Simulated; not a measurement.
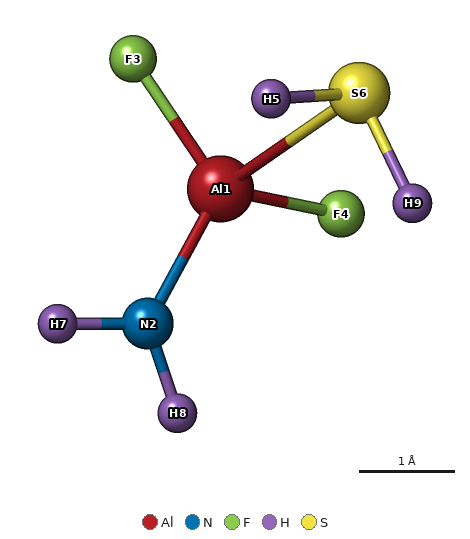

*The input geometry (ball-and-stick view, seen at a tilt; atoms are numbered from 1 in the order of the input). Sticks mark near contacts.*

Bond lengths as drawn: Al–F 1.66 Å, Al–N 1.77 Å, Al–S 2.52 Å, H–N 1.01 Å and H–S 1.34 Å.

**Nudged elastic band of AlNH₄SF₂**

System: AlNH₄SF₂.
Method: RKS PBE0-D4/def2-SVP.

Figures and captions count atoms from 1; the log counts them from 0 in places.

The input
```yaml
crystal:
  periodic: [false, false, false]
  atoms:
    - {symbol: Al, position_ang: [-0.174265, -0.290736, -0.860755]}
    - {symbol: N, position_ang: [0.056000, 1.418935, -0.461166]}
    - {symbol: F, position_ang: [1.084869, -1.083919, -1.592741]}
    - {symbol: F, position_ang: [-1.725724, -0.820142, -1.111825]}
    - {symbol: H, position_ang: [1.190189, -0.913818, 1.693719]}
    - {symbol: S, position_ang: [0.076400, -1.555235, 1.300432]}
    - {symbol: H, position_ang: [0.914667, 1.915811, -0.631625]}
    - {symbol: H, position_ang: [-0.703617, 2.070322, -0.352303]}
    - {symbol: H, position_ang: [-0.718418, -0.741217, 2.016164]}
basis:
  gaussian: {orbitals: def2-SVP}
hamiltonian: {xc: pbe0, dispersion: d4}
neb:
  images: 5
  climbing: true
  max_iterations: 40
  initial_path: idpp
  final_atoms:
    - {symbol: Al, position_ang: [-0.136190, -0.721706, -0.475914]}
    - {symbol: N, position_ang: [0.334830, 1.194324, -0.073511]}
    - {symbol: F, position_ang: [0.910644, -0.947877, -1.745866]}
    - {symbol: F, position_ang: [-1.746388, -0.504140, -0.829653]}
    - {symbol: H, position_ang: [0.708019, 1.292402, 0.865627]}
    - {symbol: S, position_ang: [0.322413, -1.867119, 1.348718]}
    - {symbol: H, position_ang: [1.033349, 1.524711, -0.733044]}
    - {symbol: H, position_ang: [-0.487716, 1.784465, -0.155852]}
    - {symbol: H, position_ang: [-0.938860, -1.755061, 1.799397]}
```

Hardware: 3 CPU threads, shared host.

Launched with:
```bash
dft run in.yaml --threads 3 --pin off --events-out ev --progress --plain --max-ram 6092MiB
```

Output
```
Functional definition: PBE0
  name "PBE0"
  cite "Adamo & Barone, J. Chem. Phys. 110, 6158 (1999) doi:10.1063/1.478522"
  cite "Perdew, Burke & Ernzerhof, Phys. Rev. Lett. 77, 3865 (1996) doi:10.1103/PhysRevLett.77.3865"
  parent pbe
  parameter a = 0.25
  parameter kappa = 0.804
  parameter beta = 0.06672455060314922
  exchange = (1 - a)*pbe_x(kappa = kappa, mu = beta*pi^2/3) + a*exact_x
  correlation = pbe_c(beta = beta)
988 factors; integrals over basis functions are off by at most 3.6e-4 eV
mean field evaluation 1: about -24393.0730 eV, gradient 7.0e1 eV
mean field evaluation 2: about -24383.6832 eV, gradient 9.7e1 eV
mean field evaluation 4: about -24401.8878 eV, gradient 2.4e0 eV
mean field evaluation 8: about -24401.9198 eV, gradient 1.3e-1 eV
mean field evaluation 16: about -24401.9198 eV, gradient 4.5e-5 eV
mean field -24401.91980533 eV, -896.7540126307 hartree, gradient 4.5e-5 eV, S^2 0.000000; 0 other end points of the search recorded, 0 dependent functions left out
the calculation of the forces begins
reference -24401.91983685 eV, -896.7540137889 hartree; 29, 29 occupied and 69, 69 virtual orbitals, 988 factors
988 factors; integrals over basis functions are off by at most 1.5e-3 eV
mean field evaluation 32: about -24403.3054 eV, gradient 7.3e-5 eV
mean field -24403.30535308 eV, -896.8049305714 hartree, gradient 7.3e-5 eV, S^2 0.000000; 0 other end points of the search recorded, 0 dependent functions left out
[... from here on the field's lines of each further geometry are left out, up to the last ...]
WARN: NEB end point (image 0): max|allowed force component| = 3.420e-1 eV/Å (the criterion of neb.relax_end_points is 1.000e-2). That is over neb.f_tol: it is no minimum, so the barrier can be far off. Relax it first
WARN: NEB end point (image 6): max|allowed force component| = 3.612e-1 eV/Å (the criterion of neb.relax_end_points is 1.000e-2). That is over neb.f_tol: it is no minimum, so the barrier can be far off. Relax it first
NEB iter   1: max|band force component| = 3.537e0 eV/Å  barrier→ = 2.5748 eV  barrier← = 3.9596 eV  Δτ_max = 0.2000 Å  (192 SCF iters)
NEB iter   2: max|band force component| = 3.114e0 eV/Å  barrier→ = 1.4743 eV  barrier← = 2.8591 eV  Δτ_max = 0.2000 Å  (147 SCF iters)
NEB iter   3: max|band force component| = 1.234e1 eV/Å  barrier→ = 0.4585 eV  barrier← = 1.8434 eV  Δτ_max = 0.1017 Å  (142 SCF iters)
NEB iter   4: max|band force component| = 5.027e0 eV/Å  barrier→ = 0.1810 eV  barrier← = 1.5659 eV  Δτ_max = 0.2000 Å  (142 SCF iters)
NEB iter   5: max|band force component| = 1.958e0 eV/Å  barrier→ = 0.0691 eV  barrier← = 1.4540 eV  Δτ_max = 0.1971 Å  (139 SCF iters)
NEB iter   6: max|band force component| = 8.073e-1 eV/Å  barrier→ = 0.0198 eV  barrier← = 1.4047 eV  Δτ_max = 0.1979 Å  (141 SCF iters)
NEB iter   7: max|band force component| = 5.813e-1 eV/Å  barrier→ = 0.0234 eV  barrier← = 1.4083 eV  Δτ_max = 0.0626 Å  (138 SCF iters)
NEB iter   8: max|band force component| = 3.101e-1 eV/Å  barrier→ = -0.0063 eV  barrier← = 1.3785 eV  CI = image 3  Δτ_max = 0.1963 Å  (134 SCF iters)
NEB iter   9: max|band force component| = 6.370e-1 eV/Å  barrier→ = 0.0013 eV  barrier← = 1.3862 eV  CI = image 3  Δτ_max = 0.0548 Å  (139 SCF iters)
NEB iter  10: max|band force component| = 1.743e-1 eV/Å  barrier→ = -0.0095 eV  barrier← = 1.3754 eV  CI = image 3  Δτ_max = 0.0330 Å  (140 SCF iters)
NEB iter  11: max|band force component| = 1.208e-1 eV/Å  barrier→ = -0.0130 eV  barrier← = 1.3718 eV  CI = image 3  Δτ_max = 0.0236 Å  (136 SCF iters)
NEB iter  12: max|band force component| = 1.152e-1 eV/Å  barrier→ = -0.0138 eV  barrier← = 1.3710 eV  CI = image 3  Δτ_max = 0.0500 Å  (135 SCF iters)
NEB iter  13: max|band force component| = 1.004e-1 eV/Å  barrier→ = -0.0140 eV  barrier← = 1.3709 eV  CI = image 3  Δτ_max = 0.0097 Å  (136 SCF iters)
the calculation of the forces begins
reference -24401.91118733 eV, -896.7536959247 hartree; 29, 29 occupied and 69, 69 virtual orbitals, 988 factors
these checks for a lower state are left out or cut short: stability, starts, cluster_reference, orbital_swaps, neighbouring_geometries, increment
990 factors; integrals over basis functions are off by at most 8.6e-4 eV
mean field -24402.30378121 eV, -896.7681234840 hartree, gradient 1.2e-6 eV, S^2 0.000000; 0 other end points of the search recorded, 0 dependent functions left out
the calculation of the forces begins
reference -24402.30381062 eV, -896.7681245646 hartree; 29, 29 occupied and 69, 69 virtual orbitals, 990 factors
NEB iter  14: max|band force component| = 3.710e-2 eV/Å  barrier→ = -0.0141 eV  barrier← = 1.3707 eV  CI = image 3  CI's point: of a kind that is not told: the force calls were inconclusive, a negative curvature could not be distinguished from the path's own, the only one lies far off the path, or fixed occupations may fill a level only in part  Δτ_max = 0.0000 Å  (939 SCF iters)
```

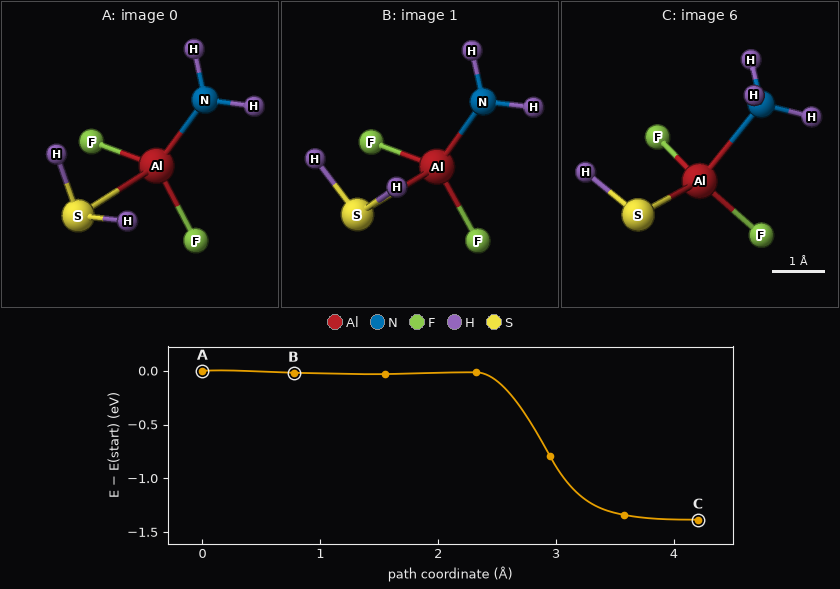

*Images of the last band (counted from 0; ball-and-stick, seen at a tilt) above the energy along the path; the line is a cubic interpolation that uses the forces.*

No image lies above both ends; the end is 1.385 eV below the start. The path is 4.20 Å long. The band converged in 14 iterations. The end points carry forces over 0.1 eV/Å, so they aren't fully relaxed minima and the barriers are approximate.

```
WARN: NEB end point (image 0): the path dips 0.030604 eV below it before the top, so the barrier from the dip is that much higher. The path crosses a lower well, or the end point is a saddle point, which neb.relax_end_points tests for
Total energy: -24402.09032514 eV, -896.7602791181 hartree
Atom 0 at    -0.162279    -0.403448    -0.852737 Å, force     0.014862    -0.011104     0.003009 eV/Å
Atom 1 at     0.408759     1.179861    -0.135345 Å, force     0.005822    -0.000210     0.004901 eV/Å
Atom 2 at     0.888685    -1.179245    -1.883169 Å, force     0.001731    -0.002615    -0.007410 eV/Å
Atom 3 at    -1.809681    -0.549405    -1.056624 Å, force    -0.011184     0.002891     0.004677 eV/Å
Atom 4 at     0.487286    -0.001732     1.237811 Å, force    -0.000615     0.007348    -0.001914 eV/Å
Atom 5 at     0.207005    -1.396700     1.391308 Å, force    -0.002259    -0.007294    -0.006217 eV/Å
Atom 6 at     1.306131     1.567241    -0.419088 Å, force     0.000926     0.002400     0.005143 eV/Å
Atom 7 at    -0.246193     1.949797    -0.020484 Å, force    -0.007719     0.007509    -0.006100 eV/Å
Atom 8 at    -1.079612    -1.166369     1.738227 Å, force    -0.001564     0.001076     0.003911 eV/Å
Dipole moment:     0.069779     0.463977     0.623568 e Å
```

The last band as extended XYZ (Å, eV, eV/Å)
```
9
Properties=species:S:1:pos:R:3:forces:R:3 image=0 energy=-24402.07619
Al   -0.1743   -0.2907   -0.8608    0.0335   0.2444   0.0529
N     0.0560    1.4189   -0.4612   -0.0148  -0.3070   0.0807
F     1.0849   -1.0839   -1.5927    0.2785  -0.1802  -0.1542
F    -1.7257   -0.8201   -1.1118   -0.3420  -0.1211  -0.0474
H     1.1902   -0.9138    1.6937    0.1770   0.0869   0.0679
S     0.0764   -1.5552    1.3004   -0.0363  -0.2125  -0.0992
H     0.9147    1.9158   -0.6316    0.2539   0.1655  -0.0510
H    -0.7036    2.0703   -0.3523   -0.2226   0.2100   0.0308
H    -0.7184   -0.7412    2.0162   -0.1272   0.1140   0.1194
9
Properties=species:S:1:pos:R:3:forces:R:3 image=1 energy=-24402.09486
Al   -0.1616   -0.2894   -0.8776    0.0018  -0.0107  -0.0088
N     0.2254    1.3815   -0.4120    0.0027   0.0025   0.0039
F     0.9668   -1.1325   -1.7714   -0.0039   0.0040  -0.0029
F    -1.7713   -0.7250   -0.9887    0.0038   0.0055   0.0104
H     0.9208   -0.5345    1.8237   -0.0072   0.0138  -0.0004
S     0.1863   -1.5449    1.3066    0.0029  -0.0028   0.0020
H     1.0800    1.8426   -0.7031    0.0025  -0.0012  -0.0023
H    -0.4867    2.0790   -0.2274    0.0019  -0.0007   0.0001
H    -0.9595   -1.0767    1.8499   -0.0046  -0.0105  -0.0020
9
Properties=species:S:1:pos:R:3:forces:R:3 image=2 energy=-24402.10679
Al   -0.1401   -0.3020   -0.8520   -0.0022  -0.0252  -0.0377
N     0.3686    1.3345   -0.3559    0.0057   0.0327   0.0210
F     0.8418   -1.1871   -1.8674    0.0080   0.0031   0.0072
F    -1.7815   -0.6238   -0.8527    0.0035   0.0129   0.0187
H     0.5024   -0.1761    1.7576    0.0008  -0.0113   0.0165
S     0.2861   -1.4584    1.3715   -0.0110  -0.0047  -0.0061
H     1.2582    1.7313   -0.6400   -0.0136   0.0039  -0.0083
H    -0.2994    2.0848   -0.2126    0.0056  -0.0119  -0.0169
H    -1.0360   -1.4031    1.6514    0.0033   0.0005   0.0057
9
Properties=species:S:1:pos:R:3:forces:R:3 image=3 energy=-24402.09030
Al   -0.1623   -0.4034   -0.8527    0.0149  -0.0111   0.0030
N     0.4088    1.1799   -0.1353    0.0058  -0.0002   0.0049
F     0.8887   -1.1792   -1.8832    0.0017  -0.0026  -0.0074
F    -1.8097   -0.5494   -1.0566   -0.0112   0.0029   0.0047
H     0.4873   -0.0017    1.2378   -0.0006   0.0073  -0.0019
S     0.2070   -1.3967    1.3913   -0.0023  -0.0073  -0.0062
H     1.3061    1.5672   -0.4191    0.0009   0.0024   0.0051
H    -0.2462    1.9498   -0.0205   -0.0077   0.0075  -0.0061
H    -1.0796   -1.1664    1.7382   -0.0016   0.0011   0.0039
9
Properties=species:S:1:pos:R:3:forces:R:3 image=4 energy=-24402.86746
Al   -0.1984   -0.5677   -0.7718   -0.1081  -0.7582   0.3577
N     0.4708    1.0780    0.0367    0.0573  -0.3526   0.5530
F     0.8747   -1.1297   -1.9135    0.0202   0.1599  -0.0553
F    -1.8180   -0.4054   -1.1225   -0.0145   0.1862  -0.1125
H     0.5230    0.3955    0.9573    0.2187   1.7565  -1.1343
S     0.0996   -1.5185    1.3157   -0.1276  -0.3240  -0.1801
H     1.3699    1.4459   -0.2935   -0.0236  -0.3083   0.2869
H    -0.1683    1.8779    0.0978   -0.0048  -0.3052   0.2865
H    -1.1532   -1.1760    1.6936   -0.0176  -0.0544  -0.0018
9
Properties=species:S:1:pos:R:3:forces:R:3 image=5 energy=-24403.41575
Al   -0.2334   -0.6590   -0.6708   -0.0038  -0.0457   0.0379
N     0.5080    1.0663    0.0620    0.0002   0.0030   0.0013
F     0.8628   -1.0242   -1.8783    0.0032   0.0263   0.0282
F    -1.7805   -0.2077   -1.1190    0.0167   0.0422   0.0082
H     0.6993    0.7684    1.0241    0.0640   0.1508   0.0186
S    -0.0587   -1.8288    1.2083   -0.0421  -0.0979  -0.0226
H     1.3840    1.3745   -0.3628   -0.0101  -0.0160  -0.0403
H    -0.1429    1.8528    0.0799   -0.0092  -0.0088  -0.0319
H    -1.2386   -1.3422    1.6566   -0.0189  -0.0538   0.0005
9
Properties=species:S:1:pos:R:3:forces:R:3 image=6 energy=-24403.46103
Al   -0.2222   -0.6258   -0.5700    0.0763  -0.1748   0.3290
N     0.5625    1.1034    0.1002   -0.0865  -0.1785  -0.0466
F     0.8862   -0.9244   -1.7709    0.2762  -0.0410  -0.3087
F    -1.7165   -0.0525   -1.0213   -0.3612   0.1563  -0.0973
H     0.8497    1.0257    1.0709    0.0759  -0.0322   0.2565
S    -0.1796   -2.0242    1.1312    0.1832  -0.0162  -0.0164
H     1.3749    1.3532   -0.4563    0.2056   0.0586  -0.1489
H    -0.1193    1.8525    0.0256   -0.1729   0.1961  -0.0295
H    -1.4355   -1.7079    1.4905   -0.1965   0.0317   0.0618
```

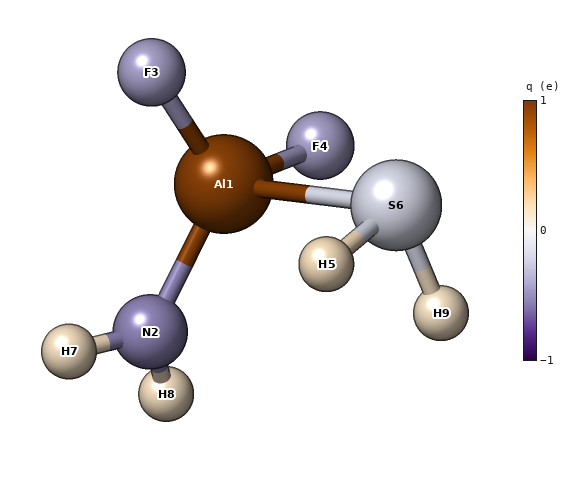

*Mulliken charges, as the colour of each atom (ball-and-stick view, seen at a tilt; atoms are numbered from 1 in the order of the input).*

By element: Al +0.95, N −0.52, F −0.42, H +0.13 to +0.16 and S −0.18 e.

Key numbers

```csv
quantity,value
outcome,converged
"highest image above the start",−0.014 eV
"highest image above the end",1.371 eV
dipole moment (one image of the band),3.75 D
wall time,2.8 min (CPU time 7.4 min)
peak memory,0.57 GiB
```

Hardware used: 3 threads of Intel Xeon at 2.3 GHz. The machine was shared, and the program was a development build.
